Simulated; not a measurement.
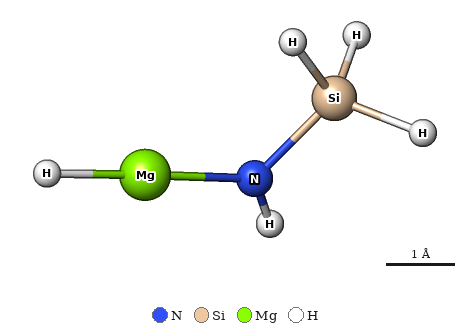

The input geometry (ball-and-stick view, seen at a tilt). Sticks mark near contacts. Bond lengths as drawn: H–Mg 1.69 Å, H–N 1.01 Å, H–Si 1.49 to 1.50 Å, Mg–N 1.91 Å and N–Si 1.70 Å.

## Run report: MgSiNH5, single-point calculation

MgSiNH5, computed with RKS B3LYP-D4/def2-TZVPP.

The geometry comes from this level: PBE0-D4/def2-TZVP.

**Input**
```yaml
crystal:
  periodic: [false, false, false]
  atoms:
    - {symbol: N, position_ang: [-0.388780, -0.565067, -0.062309]}
    - {symbol: Si, position_ang: [0.776429, 0.541096, 0.504097]}
    - {symbol: Mg, position_ang: [-0.398391, -2.304678, 0.725846]}
    - {symbol: H, position_ang: [-1.010976, -0.236172, -0.786315]}
    - {symbol: H, position_ang: [1.536027, -0.221467, 1.553779]}
    - {symbol: H, position_ang: [0.238579, 1.772160, 1.158247]}
    - {symbol: H, position_ang: [1.772773, 1.008545, -0.506603]}
    - {symbol: H, position_ang: [-0.433586, -3.855439, 1.403709]}
basis:
  gaussian: {orbitals: def2-TZVPP}
hamiltonian: {xc: {name: B3LYP}, dispersion: d4}
```

Run as:
```bash
dft run in.yaml --threads 2 --pin off --events-out ev --progress --plain --max-ram 4352MiB
```

**What the program printed**
```
Functional definition: B3LYP
  name "B3LYP"
  cite "Stephens, Devlin, Chabalowski & Frisch, J. Phys. Chem. 98, 11623 (1994) doi:10.1021/j100096a001"
  cite "Becke, Phys. Rev. A 38, 3098 (1988) doi:10.1103/PhysRevA.38.3098"
  cite "Lee, Yang & Parr, Phys. Rev. B 37, 785 (1988) doi:10.1103/PhysRevB.37.785"
  cite "Vosko, Wilk & Nusair, Can. J. Phys. 58, 1200 (1980) doi:10.1139/p80-159"
  parameter a0 = 0.2
  parameter ax = 0.72
  parameter ac = 0.81
  exchange = (1 - a0 - ax)*slater_x + ax*b88_x + a0*exact_x
  correlation = (1 - ac)*vwn_rpa_c + ac*lyp_c
1029 factors; their error is unknown
mean field evaluation 1: about -14886.3285 eV, gradient 7.2e1 eV
mean field evaluation 2: about -14842.1580 eV, gradient 1.3e2 eV
mean field evaluation 4: about -14896.3875 eV, gradient 4.4e0 eV
mean field evaluation 8: about -14896.4538 eV, gradient 3.4e-2 eV
mean field -14896.48197275 eV, -547.4356153005 hartree, gradient 6.4e-5 eV, S^2 0.000000; 0 other end points of the search recorded, 0 dependent functions left out
reference -14896.48225489 eV, -547.4356256689 hartree; 19, 19 occupied and 156, 156 virtual orbitals, 1029 factors
Total energy: -14896.71673481 eV, -547.4442426471 hartree
```

**Key numbers**

```json
{"quantity": "outcome", "value": "converged"}
{"quantity": "total energy", "value": "−14896.7167 eV"}
{"quantity": "mean-field energy", "value": "−14896.4823 eV"}
{"quantity": "dispersion energy", "value": "−0.2345 eV"}
{"quantity": "SCF solution under orbital rotations", "value": "stable"}
{"quantity": "hardware", "value": "2 threads of AMD EPYC, 31 GiB of memory available, shared host"}
{"quantity": "wall time", "value": "1 s (CPU time 1.9 s)"}
{"quantity": "peak memory", "value": "0.38 GiB"}
```
